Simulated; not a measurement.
**Run report: GaN, single-point calculation**

System: GaN (36 atoms in the cell).
Method: DFT, PBEsol, dispersion d3bj, plane waves, PAW, no spin polarisation.

The structure derives from a Materials Project entry. Figures and captions count atoms from 1; the log counts them from 0 in places.

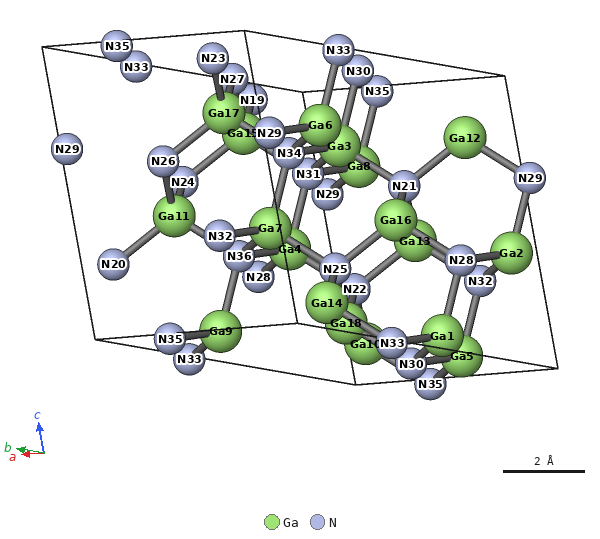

Fig. 1: The input geometry (ball-and-stick view of the cell of the calculation, seen at an oblique angle; atoms are numbered from 1 in the order of the input). An atom can appear more than once, as a periodic image. Near neighbours in the periodic cell (some may lie outside the picture): Ga has 4 N at 1.95 Å; N has 4 Ga at 1.95 Å.

Input:
```yaml
crystal:
  lattice:
    - [4.7742025077, 2.756387103, -5.1851997656]
    - [0.0, -5.512774206, -5.1851997656]
    - [-4.7742025077, 2.756387103, -5.1851997656]
  atoms:
    - { symbol: Ga, position: [0.0558306322, 0.3891639655, 0.0558306322] }
    - { symbol: Ga, position: [0.0558306322, 0.0558306322, 0.3891639655] }
    - { symbol: Ga, position: [0.3891639655, 0.3891639655, 0.7224972988] }
    - { symbol: Ga, position: [0.7224972988, 0.3891639655, 0.3891639655] }
    - { symbol: Ga, position: [0.3891639655, 0.0558306322, 0.0558306322] }
    - { symbol: Ga, position: [0.0558306322, 0.7224972988, 0.7224972988] }
    - { symbol: Ga, position: [0.3891639655, 0.7224972988, 0.3891639655] }
    - { symbol: Ga, position: [0.7224972988, 0.0558306322, 0.7224972988] }
    - { symbol: Ga, position: [0.7224972988, 0.7224972988, 0.0558306322] }
    - { symbol: Ga, position: [0.7780528544, 0.1113861877, 0.1113861877] }
    - { symbol: Ga, position: [0.7780528544, 0.7780528544, 0.4447195211] }
    - { symbol: Ga, position: [0.1113861877, 0.1113861877, 0.7780528544] }
    - { symbol: Ga, position: [0.4447195211, 0.1113861877, 0.4447195211] }
    - { symbol: Ga, position: [0.1113861877, 0.7780528544, 0.1113861877] }
    - { symbol: Ga, position: [0.7780528544, 0.4447195211, 0.7780528544] }
    - { symbol: Ga, position: [0.1113861877, 0.4447195211, 0.4447195211] }
    - { symbol: Ga, position: [0.4447195211, 0.7780528544, 0.7780528544] }
    - { symbol: Ga, position: [0.4447195211, 0.4447195211, 0.1113861877] }
    - { symbol: "N", position: [0.9302804789, 0.2636138123, 0.9302804789] }
    - { symbol: "N", position: [0.9302804789, 0.9302804789, 0.2636138123] }
    - { symbol: "N", position: [0.2636138123, 0.2636138123, 0.5969471456] }
    - { symbol: "N", position: [0.5969471456, 0.2636138123, 0.2636138123] }
    - { symbol: "N", position: [0.2636138123, 0.9302804789, 0.9302804789] }
    - { symbol: "N", position: [0.9302804789, 0.5969471456, 0.5969471456] }
    - { symbol: "N", position: [0.2636138123, 0.5969471456, 0.2636138123] }
    - { symbol: "N", position: [0.5969471456, 0.9302804789, 0.5969471456] }
    - { symbol: "N", position: [0.5969471456, 0.5969471456, 0.9302804789] }
    - { symbol: "N", position: [0.9858360345, 0.3191693678, 0.3191693678] }
    - { symbol: "N", position: [0.9858360345, 0.9858360345, 0.6525027012] }
    - { symbol: "N", position: [0.3191693678, 0.3191693678, 0.9858360345] }
    - { symbol: "N", position: [0.6525027012, 0.3191693678, 0.6525027012] }
    - { symbol: "N", position: [0.3191693678, 0.9858360345, 0.3191693678] }
    - { symbol: "N", position: [0.9858360345, 0.6525027012, 0.9858360345] }
    - { symbol: "N", position: [0.3191693678, 0.6525027012, 0.6525027012] }
    - { symbol: "N", position: [0.6525027012, 0.9858360345, 0.9858360345] }
    - { symbol: "N", position: [0.6525027012, 0.6525027012, 0.3191693678] }
basis:
  ecutwfc: 420
  xc_grid: 2
kpoints:
  mp_grid: { grid: [2, 2, 2], shift: [0.5, 0.5, 0.5] }
hamiltonian:
  xc: pbesol
  dispersion: d3bj
scf:
  occupations: { method: fermi_dirac, width: 0.3 }
output:
  forces: true
  eigenvalues: true
  stress: true
```

Command:
```bash
dft run input.yaml --threads 8 --pin off --max-ram 16384MiB --backend cpu --events-out ev --progress --plain --runs-dir out
```

Log:
```
band count auto-derived: 210 (N_el = 324.0; filled up to band 162; 198 by the electrons, moments and atoms)
Engine: dft, aarch64-unknown-linux-gnu
Pseudopotentials: kind: paw
Pseudopotential: Ga, paw, valence charge 13, recommended cutoff 420 eV (normal), Ga.paw
Pseudopotential: N, paw, valence charge 5, recommended cutoff 420 eV (normal), N.paw
Functional definition: PBEsol
  exchange = pbesol_x
  correlation = pbesol_c
Crystal: 36 atoms, lattice volume = 409.409 Å³
Basis set: ecut = 420 eV, 7985 PW (Γ), exchange–correlation on 108×108×108 points (8 copies of the dense FFT grid, shifted against one another)
Bands: 210, of which v1, the nominal top of the filled ones, is band 162 counted from 1 (161 counted from 0)
Symmetry: 54 space group operations
Space group: P63mc (ITA 186), of the structure as read, at distance tolerance 7.4e-5 Å
k-points: 2 of 8 (time reversal used)
Non-local potential: Ga, projectors of the file, l = 0: 2, l = 1: 2, l = 2: 3, l = 3: 1
Non-local potential: N, projectors of the file, l = 0: 2, l = 1: 2, l = 2: 1
PAW form: soft (Blöchl's): semilocal exchange-correlation on the pseudo side does not see the compensation charge
PAW frozen core: Ga, regenerated for the run's functional, and the local potential with it (the file was generated under x = pbe(κ = 0.804, μ = 0.2195149727645171), c = pbe(β = 0.06672455060314922))
PAW frozen core: N, regenerated for the run's functional, and the local potential with it (the file was generated under x = pbe(κ = 0.804, μ = 0.2195149727645171), c = pbe(β = 0.06672455060314922))
PAW one-centre angular grid: Ga, 590 points (default); XC on 64 Gauss nodes
PAW one-centre angular grid: N, 110 points (default); XC on 64 Gauss nodes
Initial density: superposition of atomic densities (neutral atoms: chi_scale 0, normalization atom), corrected by the library's trained network
Initial wavefunctions: pseudopotential atomic-orbital guess
Functional: x = pbesol(κ = 0.804, μ = 0.12345679012345678), c = pbesol(β = 0.046)
SCF iter   1: F=—  HF=-74219.411825 eV  |F-HF|=—  |Δ(HF+E_count)|=         —  Δρ=1.26e-2  dr2=6.33e-1  ethr=1.77e-3  ⟨swp⟩=5.0  Hψ=1467  notcnv=0
preconditioner: auto → Resta (q_TF=auto, 2.624 Å⁻¹)  ε∞=4.7  [insulator: Δε(μ)=3.175 eV  Ē_g=17.258 eV  σ=0.300 eV  W_gap=0.99  n_scr=124 (ndim 8)  ℏωp=33.0 eV  f_vac=0.007  D(μ)=0.07/eV (n_scr^D=0)  ε∞_Penn≈4.7]
SCF iter   2: F=—  HF=-74219.262133 eV  |F-HF|=—  |Δ(HF+E_count)|=   1.50e-1  Δρ=5.07e-3  dr2=1.18e-1  ethr=1.95e-4  ⟨swp⟩=1.0  Hψ=484  notcnv=0
SCF iter   3: F=—  HF=-74219.232433 eV  |F-HF|=—  |Δ(HF+E_count)|=   2.97e-2  Δρ=1.05e-3  dr2=2.52e-3  ethr=3.66e-5  ⟨swp⟩=2.0  Hψ=527  notcnv=0
SCF iter   4: F=—  HF=-74219.231287 eV  |F-HF|=—  |Δ(HF+E_count)|=   1.15e-3  Δρ=4.79e-4  dr2=6.15e-4  ethr=7.76e-7  ⟨swp⟩=2.0  Hψ=634  notcnv=0
SCF iter   5: F=—  HF=-74219.231259 eV  |F-HF|=—  |Δ(HF+E_count)|=   2.80e-5  Δρ=8.87e-5  dr2=3.91e-5  ethr=1.90e-7  ⟨swp⟩=2.0  Hψ=744  notcnv=0
SCF iter   6: F=—  HF=-74219.230399 eV  |F-HF|=—  |Δ(HF+E_count)|=   8.60e-4  Δρ=2.28e-5  dr2=1.49e-6  ethr=1.21e-8  ⟨swp⟩=2.0  Hψ=524  notcnv=0
SCF iter   7: F=-74219.230400 eV  HF=-74219.230400 eV  |F-HF|=1.16e-8  |Δ(HF+E_count)|=   6.99e-7  Δρ=2.35e-6  dr2=2.08e-8  ethr=3.09e-11  ⟨swp⟩=3.5  Hψ=1679  notcnv=0
SCF 1 converged in 7 iterations: F = -74219.230400 eV  dr2 = 2.08e-8
  greatest PAW one-centre occupation: 0.995 electrons in one spin orbital (limit 2), on the Ga atom at site 17 (counted from 0), in its partial waves of l = 2
```

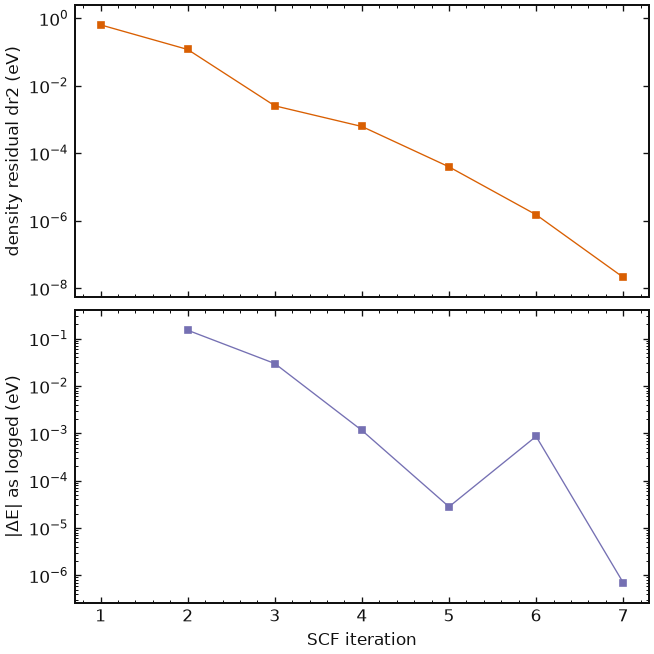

Fig. 2: Convergence of the self-consistent field: density residual dr2 and size of the energy change against the SCF iteration. The residual falls at every step.

```
SCF converged after 7 iterations
Free energy (F): -74219.230400 eV
Harris-Foulkes:  -74219.230400 eV  (|F-HF|=1.16e-8)
Internal energy: -74219.191231 eV  (E = F + TS)
E sigma→0 (E₀):  -74219.210815 eV
Entropy (-TS):   -0.039169 eV (-1.088 meV/atom)
Fermi energy:    11.284723 eV
--- Per-component energies (eV) ---
  E_band       = -118.404048
  E_kinetic    = 4441.942792
  E_local      = -35077.759661  (includes V_loc(G=0)·N_el)
  E_nonlocal   = 8559.658548
  E_hartree    = 16118.763672
  E_xc         = -2298.690721
  E_vxc        = -2409.918619  (∫ρ·V_xc dr)
  E_paw        = -37368.656502  (= ΣΔE_a)
  E_vpaw       = -7869.857399  (= ΣTr[D̂ρ^β])
  E_aug_tail   = 0.001003  (compensation charges beyond the density's cutoff)
  E_ewald      = -28602.494055
  E_disp       = -7.995686  (pairwise vdW)
  E_core_change = 16.039380  (= ΣΔE_core)
  E_smearing   = -0.039169  (= −TS)
  E_closure    = -0.000000  (closes the sum)
  Σ components = -74219.230400   (vs F -74219.230400, Δ=0.00e0)
--- Forces (eV/Å), atoms counted from 1 ---
  atom   1  Ga     0.00000000    -0.00000000     0.00123153
  atom   2  Ga    -0.00000000    -0.00000000     0.00123153
  atom   3  Ga    -0.00000000    -0.00000000     0.00123153
  atom   4  Ga    -0.00000000    -0.00000000     0.00123153
  atom   5  Ga    -0.00000000    -0.00000000     0.00123153
  atom   6  Ga    -0.00000000    -0.00000000     0.00123153
  atom   7  Ga     0.00000000    -0.00000000     0.00123153
  atom   8  Ga     0.00000000    -0.00000000     0.00123153
  atom   9  Ga    -0.00000000    -0.00000000     0.00123153
  atom  10  Ga     0.00000000     0.00000000     0.00063568
  atom  11  Ga    -0.00000000     0.00000000     0.00063568
  atom  12  Ga    -0.00000000     0.00000000     0.00063568
  atom  13  Ga     0.00000000     0.00000000     0.00063568
  atom  14  Ga     0.00000000    -0.00000000     0.00063568
  atom  15  Ga     0.00000000     0.00000000     0.00063568
  atom  16  Ga     0.00000000     0.00000000     0.00063568
  atom  17  Ga    -0.00000000     0.00000000     0.00063568
  atom  18  Ga    -0.00000000     0.00000000     0.00063568
  atom  19  N     -0.00000000    -0.00000000    -0.00235790
  atom  20  N     -0.00000000    -0.00000000    -0.00235790
  atom  21  N     -0.00000000    -0.00000000    -0.00235790
  atom  22  N     -0.00000000    -0.00000000    -0.00235790
  atom  23  N      0.00000000    -0.00000000    -0.00235790
  atom  24  N      0.00000000    -0.00000000    -0.00235790
  atom  25  N     -0.00000000    -0.00000000    -0.00235790
  atom  26  N      0.00000000    -0.00000000    -0.00235790
  atom  27  N      0.00000000    -0.00000000    -0.00235790
  atom  28  N     -0.00000000     0.00000000     0.00048621
  atom  29  N     -0.00000000     0.00000000     0.00048621
  atom  30  N      0.00000000     0.00000000     0.00048621
  atom  31  N      0.00000000     0.00000000     0.00048621
  atom  32  N     -0.00000000     0.00000000     0.00048621
  atom  33  N     -0.00000000     0.00000000     0.00048621
  atom  34  N      0.00000000     0.00000000     0.00048621
  atom  35  N      0.00000000     0.00000000     0.00048621
  atom  36  N     -0.00000000     0.00000000     0.00048621
  max |Σ_I F_I| component: 4.03e-5 eV/Å
--- Stress (GPa, compression-positive) ---
       -3.143575      -0.000000      -0.000000
       -0.000000      -3.143575      -0.000000
       -0.000000      -0.000000      -3.191394
  P = ⅓ Tr σ = -3.1595 GPa (-31.595 kbar)
--- Band table (eV) ---
  k-point 0: bands = ["-6.2076", "-5.6382", "-5.6382", "-5.6382", "-5.5296", "-5.4534", "-5.4534", "-5.4534", "-5.3661", "-5.3661", "-5.3661", "-5.3106", "-5.3106", "-5.3106", "-5.3045", "-5.3045", "-5.3043", "-5.3043", "-3.8433", "-3.8433", "-3.8100", "-3.8100", "-3.8066", "-3.7992", "-3.7992", "-3.7972", "-3.7972", "-3.7972", "-3.7959", "-3.7959", "-3.7959", "-3.7720", "-3.7720", "-3.7720", "-3.7694", "-3.7694", "-3.7694", "-3.7190", "-3.7190", "-3.7190",
      "-3.6966", "-3.6966", "-3.6966", "-3.6935", "-3.6935", "-3.6935", "-3.6935", "-3.6811", "-3.6811", "-3.6811", "-3.6337", "-3.6337", "-3.6337", "-3.6335", "-3.6335", "-3.6335", "-3.6315", "-3.6315", "-3.6089", "-3.6089", "-3.6089", "-3.5923", "-3.5923", "-3.5923", "-3.5867", "-3.5867", "-3.5867", "-3.5709", "-3.5709", "-3.5647", "-3.5647", "-3.5646", "-3.5646", "-3.5628", "-3.5628", "-3.5474", "-3.5474", "-3.5434", "-3.5434", "-3.5434",
      "-3.5236", "-3.5236", "-3.5236", "-3.5059", "-3.5059", "-3.5059", "-3.5007", "-3.5007", "-3.4753", "-3.4753", "-3.4753", "-3.1670", "-3.1670", "-3.1670", "-2.8264", "-2.8264", "-2.8264", "-2.7875", "-2.4589", "-2.4589", "-2.4589", "-1.7726", "-1.7726", "-1.7725", "-1.7725", "-1.7045", "-1.7045", "-1.7045", "3.5422", "3.5869", "3.5869", "3.5869", "3.7356", "3.7356", "3.7357", "3.7357", "3.8834", "3.8834", "3.8834", "4.3583",
      "4.3583", "4.3583", "4.5460", "4.5460", "4.7647", "4.7647", "4.7647", "5.6300", "5.6300", "5.6300", "6.3409", "6.3409", "6.9545", "6.9545", "6.9545", "7.2330", "7.2330", "7.2330", "7.4002", "7.4002", "7.4005", "7.4005", "7.7640", "7.7640", "7.7640", "7.9660", "7.9660", "7.9660", "8.0645", "8.1867", "8.1867", "8.1867", "8.3697", "8.3697", "8.3697", "8.7218", "8.7218", "8.8282", "8.8282", "8.8282",
      "9.4631", "9.4631", "12.7022", "13.9302", "14.1034", "14.1034", "14.1034", "14.3211", "14.3211", "14.3211", "14.7604", "14.7604", "14.7604", "15.2835", "15.2835", "15.2835", "15.3873", "15.3873", "16.3472", "16.3472", "16.3472", "16.7562", "16.7562", "16.7563", "16.7563", "17.0993", "17.0993", "17.0993", "17.5828", "17.5828", "17.5828", "17.7119", "17.7119", "17.9506", "17.9506", "17.9506", "18.3375", "18.8157", "18.8157", "18.8158",
      "18.8158", "19.0627", "19.3934", "19.3934", "19.3934", "19.5228", "19.5228", "19.6988", "19.6988", "19.6988"]
  k-point 1: bands = ["-6.1079", "-5.7583", "-5.6517", "-5.6517", "-5.5611", "-5.4467", "-5.4467", "-5.4126", "-5.3975", "-5.3465", "-5.3465", "-5.3424", "-5.3424", "-5.3012", "-5.3012", "-5.2914", "-5.2914", "-5.2872", "-3.8310", "-3.8171", "-3.8171", "-3.8113", "-3.8109", "-3.8085", "-3.7908", "-3.7895", "-3.7805", "-3.7805", "-3.7792", "-3.7792", "-3.7725", "-3.7725", "-3.7690", "-3.7683", "-3.7523", "-3.7523", "-3.7433", "-3.7395", "-3.7395", "-3.7352",
      "-3.7351", "-3.7221", "-3.7221", "-3.7210", "-3.7184", "-3.7184", "-3.7093", "-3.7093", "-3.6686", "-3.6686", "-3.6543", "-3.6543", "-3.6515", "-3.6338", "-3.6293", "-3.6293", "-3.6152", "-3.6152", "-3.6128", "-3.6128", "-3.6083", "-3.6075", "-3.6064", "-3.6064", "-3.5972", "-3.5972", "-3.5947", "-3.5872", "-3.5837", "-3.5837", "-3.5796", "-3.5796", "-3.5453", "-3.5361", "-3.5361", "-3.5356", "-3.5301", "-3.5235", "-3.5235", "-3.5203",
      "-3.5203", "-3.5184", "-3.5152", "-3.5152", "-3.5068", "-3.5068", "-3.4979", "-3.4956", "-3.4956", "-3.4865", "-3.4763", "-3.4063", "-3.2506", "-3.2506", "-3.0752", "-2.4919", "-2.4919", "-2.2731", "-2.2306", "-2.2306", "-2.1612", "-2.1612", "-2.1075", "-1.9870", "-1.9870", "-1.8791", "-1.5845", "-1.5845", "2.8222", "2.9798", "3.2895", "3.2895", "3.4811", "3.4811", "3.5931", "3.5931", "3.6798", "3.9443", "3.9443", "4.4543",
      "4.4543", "4.9743", "5.4526", "5.4526", "5.5831", "5.5831", "5.9895", "5.9895", "6.1365", "6.1365", "6.1530", "6.2468", "6.2468", "6.2840", "6.7940", "6.7940", "6.8909", "7.0658", "7.1463", "7.1463", "7.5624", "7.5624", "7.6384", "7.6384", "7.6503", "7.7893", "7.7893", "7.7971", "7.9034", "8.0771", "8.1764", "8.1764", "8.2688", "8.2688", "8.2804", "8.3081", "8.5144", "8.6881", "8.6881", "8.8547",
      "9.2507", "9.3523", "13.0897", "13.8327", "14.3593", "14.5149", "14.5149", "14.6055", "14.7348", "14.7348", "15.0085", "15.1252", "15.1988", "15.1988", "15.3167", "15.3167", "15.9964", "15.9964", "16.1901", "16.1901", "16.3789", "16.3789", "16.8351", "16.8351", "17.1177", "17.1530", "17.3435", "17.3435", "17.3648", "17.3648", "17.3938", "17.5187", "17.6640", "17.8706", "17.8706", "17.8711", "17.8711", "18.3779", "18.4678", "18.4678",
      "18.8630", "18.8630", "19.0915", "19.0915", "19.1812", "19.1812", "19.4253", "19.6824", "19.6824", "19.7860"]
```

Results in brief:

```csv
quantity,value
outcome,converged
space group (tolerance 0.01 Å),P6₃mc (186)
electrons treated,324
free energy,−74219.2304 eV
Fermi energy,11.285 eV
gap on the k-point mesh,3.24 eV
pressure,−3.16 GPa
largest force (length of the vector),0.002 eV/Å
hardware,"8 threads of Arm Neoverse V1, 24 GiB of memory available, shared host"
wall time,4.1 s (CPU time 29 s)
peak memory,1.1 GiB
```

Notes:

Settings chosen away from the usual ones: hamiltonian.dispersion set to d3bj; scf.occupations.method set to fermi_dirac (from gaussian); scf.occupations.width set to 0.3 (from 0.02). These settings are looser than, or depart from, a standard set-up, so the numbers are not reference values for this system. So coarse a mesh can miss the band edges, so the true gap of this method can be much smaller, or zero.
